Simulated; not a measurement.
# Neighbours in In, shell by shell

In (space group I4/mmm, No. 139), with a = 3.147 Å and c = 4.947 Å. Cell and atoms were relaxed with LDA.

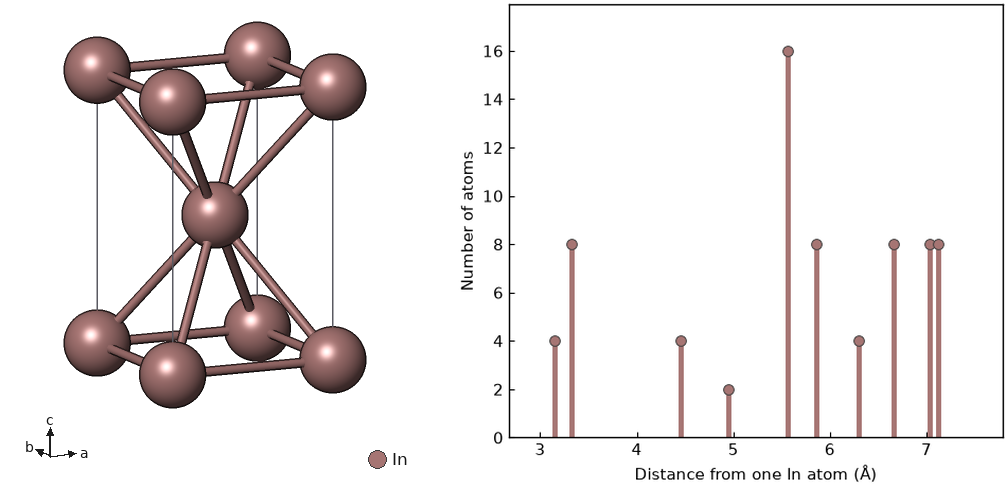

Counting outward from one In, the atoms come in shells: 4 In at 3.15 Å, 8 In at 3.33 Å, 4 In at 4.45 Å and 2 In at 4.95 Å. These are the distances at which a pair distribution function of the crystal peaks.

| distance (Å) | element | atoms |
| --- | --- | --- |
| 3.147 | In | 4 |
| 3.327 | In | 8 |
| 4.451 | In | 4 |
| 4.947 | In | 2 |
| 5.557 | In | 16 |
| 5.863 | In | 8 |
| 6.295 | In | 4 |
| 6.655 | In | 8 |
| 7.038 | In | 8 |
| 7.120 | In | 8 |

The run (cell relaxation, LDA, In, 1 atom, k-mesh 18×18×18, cutoff 952.4 eV) took 38 s on 4 threads of Arm Neoverse V2, shared host.
